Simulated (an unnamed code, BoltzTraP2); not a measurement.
# Band extrema and thermoelectric coefficients of ZnGeP2, part 2 of 3

Wanted: the gap, valleys, effective masses and constant-relaxation-time transport of ZnGeP2.

unnamed code; DFT LDA, scalar-relativistic, plane waves, PAW.

So far, gap on the ground-state mesh (eV): step 3 (relaxation, k-mesh 12×12×8, smearing width 0.1 eV) 0.114; step 4 (k-mesh 10×10×8, smearing width 0.01 eV) 0.114. The relaxed cell has a = 3.769, c = 5.395 Å (conventional setting).

## 5. Tighter thresholds

The runs that follow take small differences, which need a base closer to rest than an ordinary relaxation gives.

Contents of input.yaml:

```yaml
crystal:
  lattice:
    - [3.7693396932, 0.0, 0.0]
    - [0.0, 3.7693396932, 0.0]
    - [0.0, 0.0, 5.3947004286]
  atoms:
    - { symbol: Zn, position: [0.0, 0.0, 0.0] }
    - { symbol: Ge, position: [0.5, 0.5, 0.5] }
    - { symbol: P, position: [0.0, 0.5, 0.2436769429] }
    - { symbol: P, position: [0.5, 0.0, 0.7563230571] }
kpoints:
  mp_grid: { grid: [10, 10, 8] }
hamiltonian:
  xc: lda
scf:
  occupations: { method: gaussian, width: 0.01 }
output:
  forces: true
  stress: true
  eigenvalues: true
  write_density: true
  write_potential: true
  elf: true
  volumetric_format: npy
relax:
  adjacent_minimum: "off"
  f_tol: 0.001
  max_steps: 60
  cell: { stress_tol: 0.01 }
```

The run is started by

```sh
> dft run input.yaml --threads 2 --pin off --max-ram 5120MiB --backend cpu --events-out ev --progress --plain --runs-dir out
```

Numbers of over 12 decimals in the logs are rounded to 6 here.

Output:

```text
[...]
Crystal: 4 atoms, lattice volume = 76.647 Å³
Basis set: ecut = 420 eV, 1475 PW (Γ)
Bands: 22, of which v1, the nominal top of the filled ones, is band 18 counted from 1 (17 counted from 0)
Symmetry: 8 space group operations
[...]
k-points: 105 of 800 (time reversal used)
[...]
SCF iter   1: F=—  HF=-8914.674216 eV  |F-HF|=—  |Δ(HF+E_count)|=         —  Δρ=5.29e-3  dr2=1.64e-2  ethr=1.77e-3  ⟨swp⟩=7.0  Hψ=12568  notcnv=0
[...]
SCF iter   8: F=-8914.666513 eV  HF=-8914.666513 eV  |F-HF|=2.12e-8  |Δ(HF+E_count)|=   5.74e-8  Δρ=6.54e-6  dr2=2.11e-8  ethr=2.78e-10  ⟨swp⟩=10.0  Hψ=17300  notcnv=0
SCF 1 converged in 8 iterations: F = -8914.666513 eV  dr2 = 2.11e-8
[...]
relax step   1: F+E_penalty+E_count = -8914.66651327 eV  Δ(F+E_penalty+E_count) = +0.000e0 eV  max|allowed force component| = 1.664e-3 eV/Å  Δτ_max = 0.0000 Å  P = -0.022 GPa  Ω = 76.647 Å³  (8 SCF iters, dr2 threshold 1.00e-7 eV, accepted)
Crystal: 4 atoms, lattice volume = 76.635 Å³
[...]
SCF iter   4: F=-8914.666519 eV  HF=-8914.666519 eV  |F-HF|=4.00e-10  |Δ(HF+E_count)|=   3.06e-9  Δρ=1.07e-6  dr2=9.51e-10  ethr=4.71e-12  ⟨swp⟩=7.7  Hψ=15155  notcnv=0
SCF 2 converged in 4 iterations: F = -8914.666519 eV  dr2 = 9.51e-10
relax step   2: F+E_penalty+E_count = -8914.66651942 eV  Δ(F+E_penalty+E_count) = -6.152e-6 eV  max|allowed force component| = 8.925e-4 eV/Å  Δτ_max = 0.0001 Å  P = -0.008 GPa  Ω = 76.635 Å³  energy of the carried Pulay correction = +4.676e-6 eV  (4 SCF iters, dr2 threshold 1.70e-9 eV, accepted)
[...]
SCF iter   6: F=-8914.666518 eV  HF=-8914.666518 eV  |F-HF|=0.00e0  |Δ(HF+E_count)|=  1.82e-12  Δρ=2.81e-8  dr2=5.15e-13  ethr=1.00e-12  ⟨swp⟩=6.6  Hψ=10627  notcnv=0
SCF 3 converged in 6 iterations: F = -8914.666518 eV  dr2 = 5.15e-13
relax step   3: F+E_penalty+E_count = -8914.66651805 eV  Δ(F+E_penalty+E_count) = +1.373e-6 eV  max|allowed force component| = 8.924e-4 eV/Å  Δτ_max = 0.0000 Å  P = -0.008 GPa  Ω = 76.635 Å³  stress off target by 9.15e-3 GPa  SCF on the basis re-selected at this cell (its energy is not comparable with the rows above)  (6 SCF iters)
[...]
SCF converged after 6 iterations
Free energy (F): -8914.666518 eV
[...]
Internal energy: -8914.666518 eV  (E = F + TS)
E sigma→0 (E₀):  -8914.666518 eV
Fermi energy:    7.893308 eV
[...]
--- Forces (eV/Å), atoms counted from 1 ---
  atom   1  Zn     0.00000000     0.00000000     0.00000000
  atom   2  Ge    -0.00000000     0.00000000     0.00000000
  atom   3  P      0.00000000     0.00000000    -0.00089238
  atom   4  P      0.00000000    -0.00000000     0.00089238
  max |Σ_I F_I| component: 1.11e-16 eV/Å
--- Stress (GPa, compression-positive) ---
       -0.008014       0.000000      -0.000000
        0.000000      -0.008014       0.000000
       -0.000000       0.000000      -0.009152
  P = ⅓ Tr σ = -0.0084 GPa (-0.084 kbar)
--- Band table (eV; the first three rows and the last of 105) ---
  k-point 0: bands = [... 14 lower, 4.3626, 7.6292, 7.8362, 7.8362, 8.1401, 8.6016, 10.5667, 11.0194]
  k-point 1: bands = [... 14 lower, 4.4244, 6.9576, 7.6099, 7.6099, 8.4490, 8.7397, 10.8815, 11.3218]
  k-point 2: bands = [... 14 lower, 4.5957, 5.9587, 7.1240, 7.1240, 8.5659, 9.0647, 11.2214, 11.5932]
  k-point 104: bands = [... 14 lower, 3.1524, 3.7404, 3.7404, 4.3187, 11.0565, 11.8313, 11.8313, 12.7786]
--- Relaxed structure (2 steps of the walk, 2 accepted, 1 SCFs on fresh bases) ---
[...]
cell:  # Å, volume = 76.6352 Å³
    - [3.769228, 0, 0]
    - [0, 3.769228, 0.0]
    - [0, 0.0, 5.394152]
  atoms:
    - { symbol: Zn, position: [0, 0, 0] }
    - { symbol: Ge, position: [0.5, 0.5, 0.500000] }
    - { symbol: P, position: [0, 0.5, 0.243663] }
    - { symbol: P, position: [0.5, 0, 0.756337] }
```

The job ended after 35 s (2 threads of Arm Neoverse V1, shared host; peak memory 0.45 GiB).

Little changed from the start: no atom moved by 0.005 Å and no cell edge by 0.1 %.

This step gave:

```yaml
pressure: -0.008393 GPa
gap_on_the_ground_state_mesh: 0.1141 eV
direct_gap_on_the_ground_state_mesh: 0.3038 eV
```

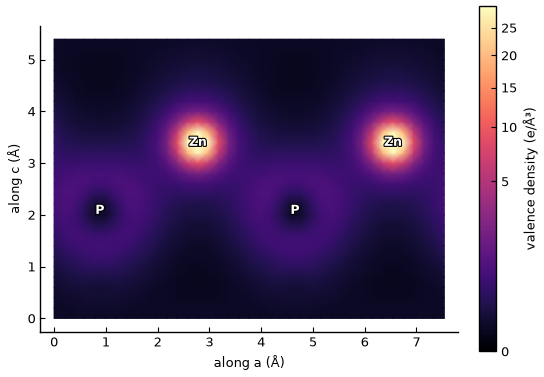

Valence density in the ac plane at fractional y = 0.000, with atoms of Zn and P within 0.2 Å of it. It is the smooth field of the valence electrons, not physical close to the nuclei. The map starts off the cell's origin, so that atoms lie inside it. The colour scale is stretched toward low values.

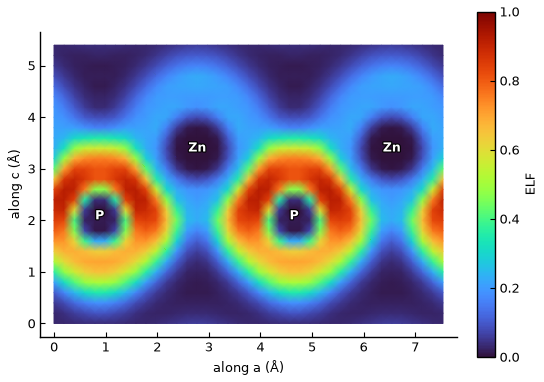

ELF in the ac plane at fractional y = 0.000, with atoms of Zn and P within 0.2 Å of it. It is the smooth field of the valence electrons, not physical close to the nuclei. The map starts off the cell's origin, so that atoms lie inside it.

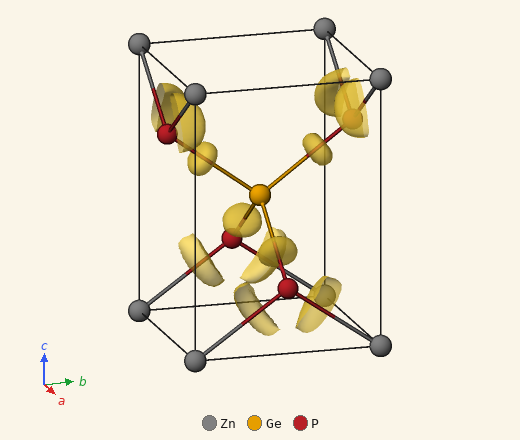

Surface of ELF = 0.84.

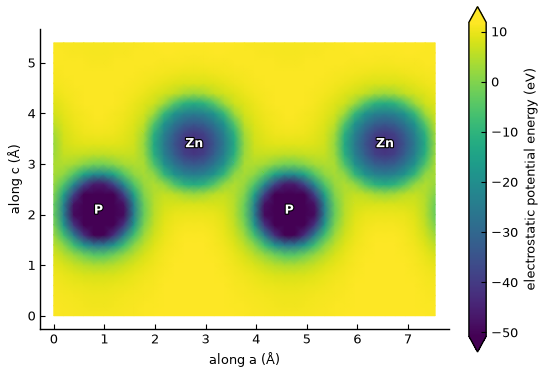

Electrostatic potential energy in the ac plane at fractional y = 0.000, with atoms of Zn and P within 0.2 Å of it. With pseudopotentials it is smooth inside the atoms' cores, unlike the true potential. The map starts off the cell's origin, so that atoms lie inside it.

## 6. Band mesh and path

Transport needs the bands over the whole zone. They are solved at fixed density on 16×16×12 points, with empty bands.

Contents of input.yaml:

```yaml
crystal:
  lattice:
    - [3.7692282571, 0.0, 0.0]
    - [0.0, 3.7692282571, 0.0]
    - [0.0, 0.0, 5.3941519332]
  atoms:
    - { symbol: Zn, position: [0.0, 0.0, 0.0] }
    - { symbol: Ge, position: [0.5, 0.5, 0.5] }
    - { symbol: P, position: [0.0, 0.5, 0.2436626306] }
    - { symbol: P, position: [0.5, 0.0, 0.7563373694] }
kpoints:
  mp_grid: { grid: [10, 10, 8] }
  band_path:
    path:
      - [[0.0, 0.0, 0.0], [0.0, 0.5, 0.0], [0.5, 0.5, 0.0], [0.0, 0.0, 0.0], [0.0, 0.0, 0.5], [0.0, 0.5, 0.5], [0.5, 0.5, 0.5], [0.0, 0.0, 0.5]]
      - [[0.0, 0.5, 0.0], [0.0, 0.5, 0.5]]
      - [[0.5, 0.5, 0.0], [0.5, 0.5, 0.5]]
    npoints: 8
hamiltonian:
  xc: lda
scf:
  occupations: { method: gaussian, width: 0.01 }
  n_extra_bands: 10
output:
  eigenvalues: true
  boltztrap: { nscf_kmesh: [16, 16, 12] }
checkpoint:
  read: start.run
  write: ck
  compress: false
  write_wavefunctions: false
  write_every: 100000
```

Output:

```text
[...]
Crystal: 4 atoms, lattice volume = 76.635 Å³
Basis set: ecut = 420 eV, 1475 PW (Γ)
Bands: 28, of which v1, the nominal top of the filled ones, is band 18 counted from 1 (17 counted from 0)
Symmetry: 8 space group operations
[...]
k-points: 105 of 800 (time reversal used)
[...]
SCF iter   3: F=-8914.666518 eV  HF=-8914.666518 eV  |F-HF|=3.20e-10  |Δ(HF+E_count)|=  4.62e-10  Δρ=5.28e-7  dr2=1.96e-10  ethr=2.00e-12  ⟨swp⟩=1.0  Hψ=6872  notcnv=0
SCF 1 converged in 3 iterations: F = -8914.666518 eV  dr2 = 1.96e-10
[...]
NSCF: frozen V_eff on 75 k-points
[...]
SCF converged after 3 iterations
Free energy (F): -8914.666518 eV
[...]
Internal energy: -8914.666518 eV  (E = F + TS)
E sigma→0 (E₀):  -8914.666518 eV
Fermi energy:    7.893310 eV
[...]
--- Band table (eV; the first three rows and the last of 105) ---
  k-point 0: bands = [... 14 lower, 4.3626, 7.6292, 7.8362, 7.8362, 8.1401, 8.6016, 10.5667, 11.0194, ... 6 higher]
  k-point 1: bands = [... 14 lower, 4.4244, 6.9576, 7.6099, 7.6099, 8.4490, 8.7397, 10.8815, 11.3218, ... 6 higher]
  k-point 2: bands = [... 14 lower, 4.5957, 5.9587, 7.1240, 7.1240, 8.5659, 9.0647, 11.2214, 11.5932, ... 6 higher]
  k-point 104: bands = [... 14 lower, 3.1524, 3.7404, 3.7404, 4.3187, 11.0565, 11.8313, 11.8313, 12.7786, ... 6 higher]
```

Wall time 41 s (2 threads); peak memory 0.56 GiB.

The electronic bands at the labelled points (eV, zero at the Fermi level of the run; v1 is the highest filled band, c1 the lowest empty one):

| point | v4 | v3 | v2 | v1 | c1 | c2 | c3 | c4 |
| --- | --- | --- | --- | --- | --- | --- | --- | --- |
| Γ | -3.53 | -0.26 | -0.06 | -0.06 | 0.25 | 0.71 | 2.67 | 3.13 |
| X | -4.32 | -3.87 | -2.52 | -0.76 | 1.40 | 4.09 | 4.18 | 4.43 |
| M | -4.34 | -3.29 | -3.29 | -2.33 | 0.52 | 1.00 | 1.00 | 2.15 |
| Γ | -3.53 | -0.26 | -0.06 | -0.06 | 0.25 | 0.71 | 2.67 | 3.13 |
| Z | -2.95 | -2.95 | -1.45 | -1.45 | 0.89 | 1.26 | 3.57 | 4.22 |
| R | -2.48 | -1.98 | -1.15 | -0.63 | 0.06 | 2.31 | 3.45 | 3.48 |
| A | -4.74 | -4.15 | -4.15 | -3.58 | 3.16 | 3.94 | 3.94 | 4.88 |
| Z | -2.95 | -2.95 | -1.45 | -1.45 | 0.89 | 1.26 | 3.57 | 4.22 |
| jump to X | -4.32 | -3.87 | -2.52 | -0.76 | 1.40 | 4.09 | 4.18 | 4.43 |
| R | -2.48 | -1.98 | -1.15 | -0.63 | 0.06 | 2.31 | 3.45 | 3.48 |
| jump to M | -4.34 | -3.29 | -3.29 | -2.33 | 0.52 | 1.00 | 1.00 | 2.15 |
| A | -4.74 | -4.15 | -4.15 | -3.58 | 3.16 | 3.94 | 3.94 | 4.88 |

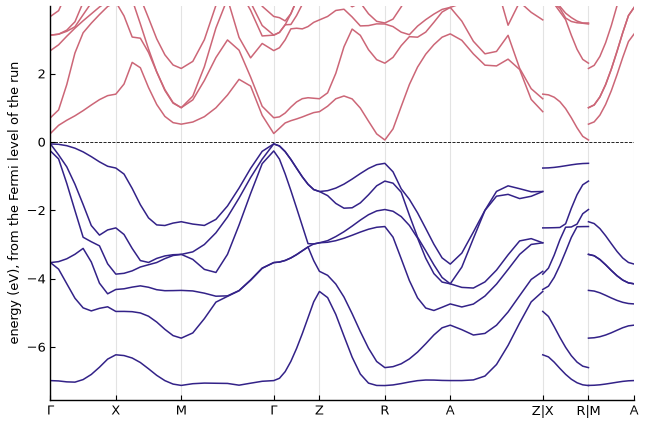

Electronic bands along the path; lines of filled and empty bands in two colours.

On this path the gap is indirect, 0.11 eV, with the valence top at Γ and the conduction bottom at R. The least direct gap is 0.30 eV.

## 7. Curvature at the band edges

Central differences along 13 directions give the curvature at each extremum. Two step lengths are used, which the caption names.

input.yaml, the sections that differ from step 6:

```yaml
kpoints:
  mp_grid: { grid: [10, 10, 8] }
output:
  eigenvalues: true
  eigenstates:
    kpoints:
      - [0.0, -0.5, -0.5]
      - [0.00479913, -0.5, -0.5]
      - [0.0, -0.49520087, -0.5]
      - [0.0, -0.5, -0.493131952]
      - [0.003393498, -0.496606502, -0.5]
      - [0.003393498, -0.503393498, -0.5]
      - [0.003393498, -0.5, -0.495143557]
      - [0.003393498, -0.5, -0.504856443]
      [... 257 more points cut here ...]
# crystal, hamiltonian, scf, checkpoint: as in step 6
```

Output:

```text
[...]
Crystal: 4 atoms, lattice volume = 76.635 Å³
Basis set: ecut = 420 eV, 1475 PW (Γ)
Bands: 28, of which v1, the nominal top of the filled ones, is band 18 counted from 1 (17 counted from 0)
Symmetry: 8 space group operations
[...]
k-points: 105 of 800 (time reversal used)
[...]
SCF iter   3: F=-8914.666518 eV  HF=-8914.666518 eV  |F-HF|=3.20e-10  |Δ(HF+E_count)|=  4.62e-10  Δρ=5.28e-7  dr2=1.96e-10  ethr=2.00e-12  ⟨swp⟩=1.0  Hψ=6872  notcnv=0
SCF 1 converged in 3 iterations: F = -8914.666518 eV  dr2 = 1.96e-10
[...]
SCF converged after 3 iterations
Free energy (F): -8914.666518 eV
[...]
Internal energy: -8914.666518 eV  (E = F + TS)
E sigma→0 (E₀):  -8914.666518 eV
Fermi energy:    7.893310 eV
[...]
--- Band table (eV; the first three rows and the last of 105) ---
  k-point 0: bands = [... 14 lower, 4.3626, 7.6292, 7.8362, 7.8362, 8.1401, 8.6016, 10.5667, 11.0194, ... 6 higher]
  k-point 1: bands = [... 14 lower, 4.4244, 6.9576, 7.6099, 7.6099, 8.4490, 8.7397, 10.8815, 11.3218, ... 6 higher]
  k-point 2: bands = [... 14 lower, 4.5957, 5.9587, 7.1240, 7.1240, 8.5659, 9.0647, 11.2214, 11.5932, ... 6 higher]
  k-point 104: bands = [... 14 lower, 3.1524, 3.7404, 3.7404, 4.3187, 11.0565, 11.8313, 11.8313, 12.7786, ... 6 higher]
```

Wall time 35 s (2 threads); peak memory 0.52 GiB.

This step gave:

| Quantity | Value |
| --- | --- |
| gap | 0.1141 eV |
| least direct gap at the extrema | 0.3038 eV |

Principal masses from central differences at 0.008 and 0.03 1/Å; none where several bands meet, where no mass tensor could be fitted or where the gap at the point is too small for a parabola. Band extrema:

| band | point | k1 | k2 | k3 | valleys in the zone | degeneracy | E - E_VBM (eV) | direct gap there (eV) | m1 (m_e) | m2 (m_e) | m3 (m_e) | DOS mass of one valley (m_e) | conductivity mass (m_e) | non-parabolicity (1/eV) |
| --- | --- | --- | --- | --- | --- | --- | --- | --- | --- | --- | --- | --- | --- | --- |
| conduction | R | 0 | -0.5 | -0.5 | 2 | 1 | 0.1141 | 0.683 | 0.111 | 0.18 | 0.205 | 0.16 | 0.154 | 0.58 |
| conduction | Γ | 0 | 0 | 0 | 1 | 1 | 0.3038 | 0.3038 | 0.0662 | 0.0662 | 0.0847 | 0.0719 | 0.0714 | 3.4 |
| conduction | M | -0.5 | -0.5 | 0 | 1 | 1 | 0.5766 | 2.854 | 0.296 | 1.12 | 1.12 | 0.717 | 0.58 | - |
| valence | Γ | 0 | 0 | 0 | 1 | 2 | 0 | 0.3038 | - | - | - | - | - | - |
| valence | R | 0 | -0.5 | -0.5 | 2 | 1 | -0.5689 | 0.683 | 0.152 | 0.997 | 3.61 | 0.819 | 0.382 | - |

Cartesian directions of the cell. Directional masses, by row:

| band | point | branch from the edge | offset from the edge (eV) | m along 100 (m_e) | m along 010 (m_e) | m along 001 (m_e) | m along 110 (m_e) | m along 101 (m_e) | m along 011 (m_e) | m along 111 (m_e) |
| --- | --- | --- | --- | --- | --- | --- | --- | --- | --- | --- |
| conduction | R | 1 | 0 | 0.111 | 0.205 | 0.18 | 0.144 | 0.137 | 0.192 | 0.154 |
| conduction | Γ | 1 | 0 | 0.0663 | 0.0663 | 0.0846 | 0.0661 | 0.0744 | 0.0744 | 0.0714 |
| conduction | M | 1 | 0 | 1.1 | 1.1 | 0.295 | 1.13 | 0.468 | 0.468 | 0.581 |
| valence | Γ | 1 | 0 | 3.21 | 3.21 | 0.321 | 0.34 | 0.584 | 0.584 | 0.334 |
| valence | Γ | 2 | 0 | 0.0537 | 0.0537 | 0.321 | 0.0624 | 0.0928 | 0.0928 | 0.0859 |
| valence | R | 1 | 0 | 0.152 | 0.997 | 3.59 | 0.264 | 0.292 | 1.57 | 0.382 |

Band alignment, in eV, zero at the valence-band maximum:

|  | energy (eV) |
| --- | --- |
| conduction R | 0.11 |
| conduction Γ | 0.30 |
| conduction M | 0.58 |
| valence Γ | 0.00 |
| valence Γ | 0.00 |
| valence R | -0.57 |

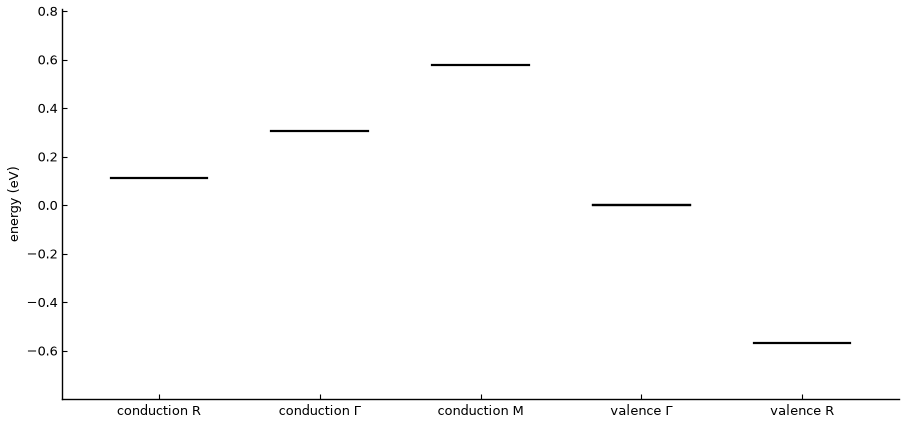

Band alignment.

The refined gap is 0.114 eV, within a few meV of the value on the ground-state mesh.

(Part 2 of 3 ends here.)

[Launcher and loader lines and one remark on files are left out of these logs.]

[Logs are printed without paths, hosts, clocks, repeated set-up lines and the standing remarks that a program may print on its own settings, such as how far it seeks lower states.]

[Hosts, paths, dates, database ids (printed as entryN), source tags and the programs' standing remarks are cut or masked in the printed files.]
